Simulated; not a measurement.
# The (001) face of MoSi2 (12-atom slab): surface electronic structure, part 3 of 3

Aim: the bands that angle-resolved photoemission would see on the (001) face of MoSi2 (12-atom slab), and the vacuum level.

DFT, PBE, plane-wave PAW, default files, scalar-relativistic.

So far, work function, upper face (eV): step 3 (relaxing the atoms) 4.49.

### 4. Layer-resolved bands, DOS and potential (continued)

Regions along c: top from 20.5 to 26.3 Å, middle from 13.3 to 17.1 Å.

States with weight above 0.08 nearest the zero at M of the zone, within the window kept, -7.9 to 2.6 eV (levels that the program groups as degenerate share a row):

| E (eV) | weight, total | weight, top | weight, middle |
| --- | --- | --- | --- |
| -3.54 | 2.00 | 0.13 | 0.81 |
| -3.53 | 2.00 | 0.87 | 0.04 |
| -2.47 | 2.00 | 0.23 | 0.85 |
| -1.79 | 2.00 | 0.32 | 0.20 |
| -1.58 | 2.00 | 0.69 | 0.10 |
| -1.22 | 2.00 | 0.16 | 0.77 |
| 0.49 | 2.00 | 0.49 | 0.41 |
| 2.04 | 2.00 | 0.34 | 0.50 |
| 2.44 | 2.00 | 0.96 | 0.00 |
| 2.47 | 2.00 | 0.00 | 0.77 |

States with weight above 0.08 nearest the zero at Γ of the zone, within the window kept, -7.9 to 2.6 eV (levels that the program groups as degenerate share a row):

| E (eV) | weight, total | weight, top | weight, middle |
| --- | --- | --- | --- |
| -1.38 | 2.00 | 0.39 | 0.57 |
| -0.57 | 2.00 | 0.42 | 0.47 |
| 0.44 | 2.00 | 0.41 | 0.43 |
| 0.50 | 1.00 | 0.42 | 0.04 |
| 0.50 | 1.00 | 0.45 | 0.01 |
| 0.61 | 1.00 | 0.05 | 0.37 |
| 0.67 | 1.00 | 0.02 | 0.38 |
| 1.05 | 1.00 | 0.34 | 0.03 |
| 1.15 | 1.00 | 0.37 | 0.04 |
| 1.44 | 2.00 | 0.42 | 0.41 |

States with weight above 0.08 nearest the zero at X of the zone, within the window kept, -7.9 to 2.6 eV (levels that the program groups as degenerate share a row):

| E (eV) | weight, total | weight, top | weight, middle |
| --- | --- | --- | --- |
| -3.07 | 2.00 | 0.24 | 0.54 |
| -2.49 | 2.00 | 0.84 | 0.01 |
| -2.41 | 2.00 | 0.10 | 0.81 |
| -2.32 | 2.00 | 0.01 | 0.85 |
| -1.79 | 2.00 | 0.86 | 0.00 |
| -0.47 | 2.00 | 0.06 | 0.91 |
| -0.24 | 2.00 | 0.66 | 0.08 |
| -0.17 | 2.00 | 0.84 | 0.04 |
| 2.22 | 2.00 | 0.30 | 0.55 |
| 2.39 | 2.00 | 0.62 | 0.26 |

The largest force component on a free atom is 0.045 eV/Å, a little over the usual target of 0.03 eV/Å. At the Fermi level the DOS is 2.72 states/eV a cell, and on the broadened curves Mo 4d holds 57 % of the total there.

### 5. Core levels by total-energy differences

System of this step: Si2Mo. The cell holds 48 atoms: 32 Si and 16 Mo. Cell: a = 6.400 Å, b = 6.400 Å, c = 30.417 Å, α = 90.0°, β = 90.0°, γ = 90.0°. It derives from Si2Mo. How the cell was made: stoichiometric; both faces alike. Regions: L1, 4 atoms (4 Si); L2, 4 atoms (4 Mo); L3, 4 atoms (4 Si); mid, 8 atoms (8 Si); rest, 28 atoms (16 Si and 12 Mo). Vacuum lies along c.

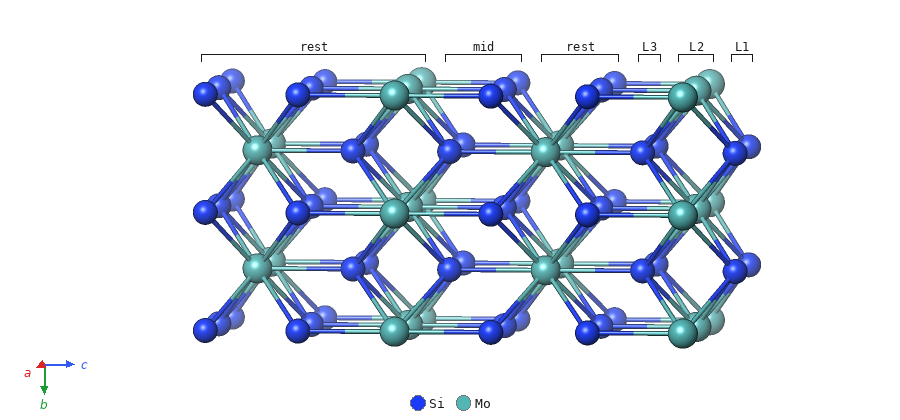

The cell of this step (silicon blue, molybdenum teal). Some periodic images of atoms are drawn too.

XPS shifts tell sites apart. Each chosen atom gets a core hole in a self-consistent pass of its own, in a cell repeated 2×2×1 to part the hole from its images.

Input file input.yaml:

```yaml
crystal:
  lattice:
    - [6.4, 0.0, 0.0]
    - [0.0, 6.4, 0.0]
    - [0.0, 0.0, 30.417074]
  atoms:
    - { symbol: Si_h, position: [0.25, 0.25, 0.7341660056] }
    - { symbol: Si, position: [0.25, 0.75, 0.7341660056] }
    - { symbol: Si, position: [0.75, 0.25, 0.7341660056] }
    - { symbol: Si, position: [0.75, 0.75, 0.7341660056] }
    - { symbol: Mo_h, position: [0.5, 0.5, 0.6934043803] }
    - { symbol: Mo, position: [0.5, 1.0, 0.6934043803] }
    - { symbol: Mo, position: [1.0, 0.5, 0.6934043803] }
    - { symbol: Mo, position: [1.0, 1.0, 0.6934043803] }
    - { symbol: Si_h, position: [0.25, 0.25, 0.6512555319] }
    - { symbol: Si, position: [0.25, 0.75, 0.6512555319] }
    - { symbol: Si, position: [0.75, 0.25, 0.6512555319] }
    - { symbol: Si, position: [0.75, 0.75, 0.6512555319] }
    - { symbol: Si, position: [0.5, 0.5, 0.6080302135] }
    - { symbol: Si, position: [0.5, 1.0, 0.6080302135] }
    - { symbol: Si, position: [1.0, 0.5, 0.6080302135] }
    - { symbol: Si, position: [1.0, 1.0, 0.6080302135] }
    - { symbol: Mo, position: [0.25, 0.25, 0.564610094] }
    - { symbol: Mo, position: [0.25, 0.75, 0.564610094] }
    - { symbol: Mo, position: [0.75, 0.25, 0.564610094] }
    - { symbol: Mo, position: [0.75, 0.75, 0.564610094] }
    - { symbol: Si_h, position: [0.5, 0.5, 0.521450551] }
    - { symbol: Si, position: [0.5, 1.0, 0.521450551] }
    - { symbol: Si, position: [1.0, 0.5, 0.521450551] }
    - { symbol: Si, position: [1.0, 1.0, 0.521450551] }
    - { symbol: Si, position: [0.25, 0.25, 0.478549449] }
    - { symbol: Si, position: [0.25, 0.75, 0.478549449] }
    - { symbol: Si, position: [0.75, 0.25, 0.478549449] }
    - { symbol: Si, position: [0.75, 0.75, 0.478549449] }
    - { symbol: Mo, position: [0.5, 0.5, 0.435389906] }
    - { symbol: Mo, position: [0.5, 1.0, 0.435389906] }
    - { symbol: Mo, position: [1.0, 0.5, 0.435389906] }
    - { symbol: Mo, position: [1.0, 1.0, 0.435389906] }
    - { symbol: Si, position: [0.25, 0.25, 0.3919697865] }
    - { symbol: Si, position: [0.25, 0.75, 0.3919697865] }
    - { symbol: Si, position: [0.75, 0.25, 0.3919697865] }
    - { symbol: Si, position: [0.75, 0.75, 0.3919697865] }
    - { symbol: Si, position: [0.5, 0.5, 0.3487444681] }
    - { symbol: Si, position: [0.5, 1.0, 0.3487444681] }
    - { symbol: Si, position: [1.0, 0.5, 0.3487444681] }
    - { symbol: Si, position: [1.0, 1.0, 0.3487444681] }
    - { symbol: Mo, position: [0.25, 0.25, 0.3065956197] }
    - { symbol: Mo, position: [0.25, 0.75, 0.3065956197] }
    - { symbol: Mo, position: [0.75, 0.25, 0.3065956197] }
    - { symbol: Mo, position: [0.75, 0.75, 0.3065956197] }
    - { symbol: Si, position: [0.5, 0.5, 0.2658339944] }
    - { symbol: Si, position: [0.5, 1.0, 0.2658339944] }
    - { symbol: Si, position: [1.0, 0.5, 0.2658339944] }
    - { symbol: Si, position: [1.0, 1.0, 0.2658339944] }
kpoints:
  mp_grid: { grid: [6, 6, 1] }
scf:
  occupations: { method: fermi_dirac, width: 0.05 }
  n_extra_bands: 11
hamiltonian:
  xc: pbe
  pseudopotentials: { kind: paw }
output:
  forces: true
  write_potential: true
  volumetric_format: []
  core_levels:
    shells: { Mo_h: "3d", Si_h: "2p" }
    counted_from: fermi_level
    add_spin: always
```

Run with:

```bash
$ dft run input.yaml --threads 4 --pin off --max-ram 14336MiB --backend cpu --events-out ev --progress --plain --runs-dir out
```

Numbers of over 12 decimals in the logs are rounded to 6 here.

Log:

```text
[...]
Crystal: 48 atoms, lattice volume = 1245.883 Å³
Basis set: ecut = 420 eV, 24321 PW (Γ), exchange–correlation on 90×90×432 points (8 copies of the dense FFT grid, shifted against one another)
Bands: 187, of which v1, the nominal top of the filled ones, is band 176 counted from 1 (175 counted from 0)
Symmetry: 2 space group operations
[...]
k-points: 13 of 36 (time reversal used)
[...]
SCF iter   1: F=—  HF=-99654.066492 eV  |F-HF|=—  |Δ(HF+E_count)|=         —  Δρ=4.78e-3  dr2=4.59e-1  ethr=1.77e-3  ⟨swp⟩=9.3  Hψ=14547  notcnv=0
[...]
SCF iter  11: F=-99654.027999 eV  HF=-99654.027999 eV  |F-HF|=1.87e-8  |Δ(HF+E_count)|=   2.52e-8  Δρ=6.26e-7  dr2=8.57e-9  ethr=2.84e-11  ⟨swp⟩=13.2  Hψ=23094  notcnv=0
SCF 1 converged in 11 iterations: F = -99654.027999 eV  dr2 = 8.57e-9
[...]
── core hole 1/4: 2p of Si_h 0 ──
── 2p of Si_h 0: 98.961 eV over the cell without the hole, in 18 iterations ──
── core hole 2/4: 3d of Mo_h 4 ──
── 3d of Mo_h 4: 226.650 eV over the cell without the hole, in 19 iterations ──
── core hole 3/4: 2p of Si_h 8 ──
── 2p of Si_h 8: 99.548 eV over the cell without the hole, in 18 iterations ──
── core hole 4/4: 2p of Si_h 20 ──
── 2p of Si_h 20: 99.598 eV over the cell without the hole, in 12 iterations ──
SCF converged after 11 iterations
Free energy (F): -99654.027999 eV
[...]
Internal energy: -99653.948297 eV  (E = F + TS)
E sigma→0 (E₀):  -99653.988148 eV
Entropy (-TS):   -0.079702 eV (-1.660 meV/atom)
Fermi energy:    6.071472 eV
[...]
--- Forces (eV/Å), atoms counted from 1 ---
  atom   1  Si_h     0.00000036     0.00000036     0.01965784
  atom   2  Si       0.00000033    -0.00000035     0.01965831
  atom   3  Si      -0.00000035     0.00000033     0.01965831
  atom   4  Si      -0.00000032    -0.00000032     0.01965855
  atom   5  Mo_h    -0.00000151    -0.00000151     0.00280540
  atom   6  Mo      -0.00000144     0.00000149     0.00280459
  atom   7  Mo       0.00000149    -0.00000144     0.00280459
  atom   8  Mo       0.00000145     0.00000145     0.00280364
  atom   9  Si_h     0.00000005     0.00000005    -0.03929031
  atom  10  Si      -0.00000000    -0.00000003    -0.03928991
  atom  11  Si      -0.00000003    -0.00000000    -0.03928991
  atom  12  Si       0.00000003     0.00000003    -0.03928884
  atom  13  Si      -0.00000182    -0.00000182    -0.04516130
  atom  14  Si      -0.00000173     0.00000183    -0.04516176
  atom  15  Si       0.00000183    -0.00000173    -0.04516176
  atom  16  Si       0.00000174     0.00000174    -0.04516235
  atom  17  Mo      -0.00000422    -0.00000422     0.08079994
  atom  18  Mo      -0.00000444     0.00000421     0.08079960
  atom  19  Mo       0.00000421    -0.00000444     0.08079960
  atom  20  Mo       0.00000442     0.00000442     0.08079867
  atom  21  Si_h    -0.00000162    -0.00000162     0.31986636
  atom  22  Si      -0.00000146     0.00000165     0.31986075
  atom  23  Si       0.00000165    -0.00000146     0.31986075
  atom  24  Si       0.00000148     0.00000148     0.31985879
  atom  25  Si      -0.00000494    -0.00000494    -0.31986672
  atom  26  Si      -0.00000517     0.00000494    -0.31987044
  atom  27  Si       0.00000494    -0.00000517    -0.31987044
  atom  28  Si       0.00000517     0.00000517    -0.31987476
  atom  29  Mo       0.00000409     0.00000409    -0.08079917
  atom  30  Mo       0.00000449    -0.00000406    -0.08078892
  atom  31  Mo      -0.00000406     0.00000449    -0.08078892
  atom  32  Mo      -0.00000447    -0.00000447    -0.08077884
  atom  33  Si      -0.00000049    -0.00000049     0.04516447
  atom  34  Si      -0.00000067     0.00000048     0.04516700
  atom  35  Si       0.00000048    -0.00000067     0.04516700
  atom  36  Si       0.00000067     0.00000067     0.04516963
  atom  37  Si       0.00000047     0.00000047     0.03928241
  atom  38  Si       0.00000052    -0.00000044     0.03928790
  atom  39  Si      -0.00000044     0.00000052     0.03928790
  atom  40  Si      -0.00000050    -0.00000050     0.03928984
  atom  41  Mo       0.00000524     0.00000524    -0.00281487
  atom  42  Mo       0.00000523    -0.00000525    -0.00281309
  atom  43  Mo      -0.00000525     0.00000523    -0.00281309
  atom  44  Mo      -0.00000522    -0.00000522    -0.00281121
  atom  45  Si      -0.00000047    -0.00000047    -0.01965235
  atom  46  Si      -0.00000049     0.00000048    -0.01965699
  atom  47  Si       0.00000048    -0.00000049    -0.01965699
  atom  48  Si       0.00000049     0.00000049    -0.01965973
  max |Σ_I F_I| component: 1.08e-5 eV/Å
--- Band table (eV; the first three rows and the last of 13) ---
  k-point 0: bands = [... 172 lower, 5.9037, 5.9037, 5.9037, 5.9037, 6.5087, 6.5087, 6.5588, 6.5588, ... 7 higher]
  k-point 1: bands = [... 172 lower, 5.9362, 5.9601, 5.9601, 6.1073, 6.1800, 6.1827, 6.2198, 6.2816, ... 7 higher]
  k-point 2: bands = [... 172 lower, 5.7279, 5.9055, 5.9514, 5.9514, 6.0766, 6.0766, 6.4592, 6.4659, ... 7 higher]
  k-point 12: bands = [... 172 lower, 5.6785, 5.6785, 5.6785, 5.6785, 6.7762, 6.7762, 6.7762, 6.7762, ... 7 higher]
--- Core levels from the Fermi level (as output.core_levels.counted_from types it; a hole's nearest image at 6.4 Å) ---
  the holes have spin, as output.core_levels.add_spin types it
  atom         alike  shell      binding/eV   shift/eV difference/eV images/eV   SCF
  Si_h 0           1     2p          98.961     +0.000        98.961         –    18
  Mo_h 4           1     3d         226.650     +0.000       226.650         –    19
  Si_h 8           1     2p          99.548     +0.587        99.548         –    18
  Si_h 20          1     2p          99.598     +0.638        99.598         –    12
  the dataset of Si_h with a 2p hole: scattering error 0.000 eV (0.000 eV in the local channel); free atom: scalar-relativistic, large and small components
  the two lines of Si_h's 2p: 2p1/2 +0.408 eV and 2p3/2 -0.204 eV off its levels, 1 : 2 in strength
  the dataset of Mo_h with a 3d hole: scattering error 0.005 eV; free atom: scalar-relativistic, large and small components
  the two lines of Mo_h's 3d: 3d3/2 +1.908 eV and 3d5/2 -1.272 eV off its levels, 2 : 3 in strength
```

It took 58 min on 4 threads of Intel Xeon at 2.50GHz (Skylake/Cascade Lake), shared host; peak memory 7.3 GiB; 3.3 h of CPU time.

Numbers from this step:

* free energy: -99654.0280 eV
* energy at zero smearing: -99653.9881 eV
* smearing term TS: 0.07970 eV
* symmetry operations: 2

Each level is the free energy with the hole less that without it. The electron goes to the Fermi level, so the difference is a binding energy from E_F. The hole's nearest image is 6.4 Å away.

| atom | region | shell | level (eV) | shift (eV) | j lines (eV) | doubts |
| --- | --- | --- | --- | --- | --- | --- |
| Si1 | layer 1 | 2p | 98.96 | -0.64 | 99.37 / 98.76 | - |
| Mo5 | layer 2 | 3d | 226.65 | - | 228.56 / 225.38 | - |
| Si9 | layer 3 | 2p | 99.55 | -0.05 | 99.96 / 99.34 | - |
| Si21 | middle | 2p | 99.60 | +0.00 | 100.01 / 99.39 | - |

Levels of p, d and f shells are means over their two j lines, weighted by degeneracy; the splitting comes from the atom's own solve. Shifts count from the last listed atom of each element.

The Si 2p lines of the listed atoms alone (other atoms of the cell aren't counted), as Gaussians 0.5 eV wide, no depth weighting. Intensity against Si 2p level; read off at these points:

| Si 2p level (eV) | intensity (%) |
| --- | --- |
| 97.750 | 5.3e-4 |
| 98.000 | 0.0698 |
| 98.250 | 2.31 |
| 98.500 | 19.2 |
| 98.750 | 41.2 |
| 99.000 | 42.8 |
| 99.250 | 87.3 |
| 99.373 | 100.0 |
| 99.500 | 85.0 |
| 99.750 | 42.1 |
| 100.000 | 40.5 |
| 100.250 | 17.9 |
| 100.500 | 2.08 |
| 100.750 | 0.0619 |
| 101.000 | 4.7e-4 |

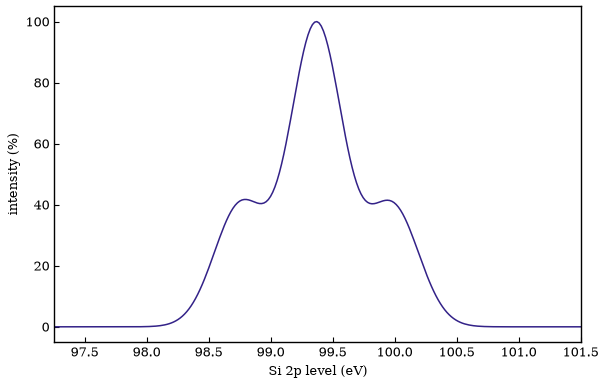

Intensity against Si 2p level.

### 6. What came out

```
work function                                                   : 4.47 eV
states held at the top                                          : -0.17 eV at X (42 % on each face); 0.50 eV at Γ (42 % on each face); 0.50 eV at Γ (45 % on each face); 1.15 eV at Γ (37 % on each face)
Si core shifts among the listed atoms, from the last listed one : -0.64 to +0.00 eV
```

The Fermi level of the (001) face of MoSi2 (12-atom slab) lies 4.47 eV below the vacuum. 7 levels of weight over 0.3 between −3.0 and 3.0 eV at the labelled points keep to the outer layers (over 36 % in the top region, under 6 % in the middle), as surface states do; of these the nearest to the zero is at -0.17 eV (X). Core shifts: Si -0.64 to +0.00 eV. Among the sites run, the most bound Si 2p level is that of Si21 (middle), bonded to 5 Si and 5 Mo; the least bound, 0.64 eV shallower, that of Si1 (layer 1), bonded to 4 Mo and 1 Si. At 21.2 eV the valence spectrum has its highest listed peaks within 10.8 eV at 0.4 eV (Mo 4d) and 2.1 eV (Mo 4d). At 1486.7 eV the valence spectrum has its highest listed peaks within 13 eV at 0.5 eV (Mo 4d), 2.1 eV (Mo 4d) and 8.8 eV (Si 3s). The shell named is the one with most of the intensity, cross sections included, not always the one with most states there. In the main run, from 1486.7 eV towards hard X-rays the Si 3s share grows by 35 points, as its cross section falls more slowly with photon energy than those of the shells it gains on.

[Logs are printed without paths, hosts, clocks, repeated set-up lines and the standing remarks that a program may print on its own settings, such as how far it seeks lower states.]

[Hosts, paths, dates, database ids (printed as entryN), source tags and the programs' standing remarks are cut or masked in the printed files.]

[Maps of the electrostatic potential energy from the program leave out the sawtooth potential of an applied field or a dipole correction, so their vacuum need not be flat; work functions include it.]
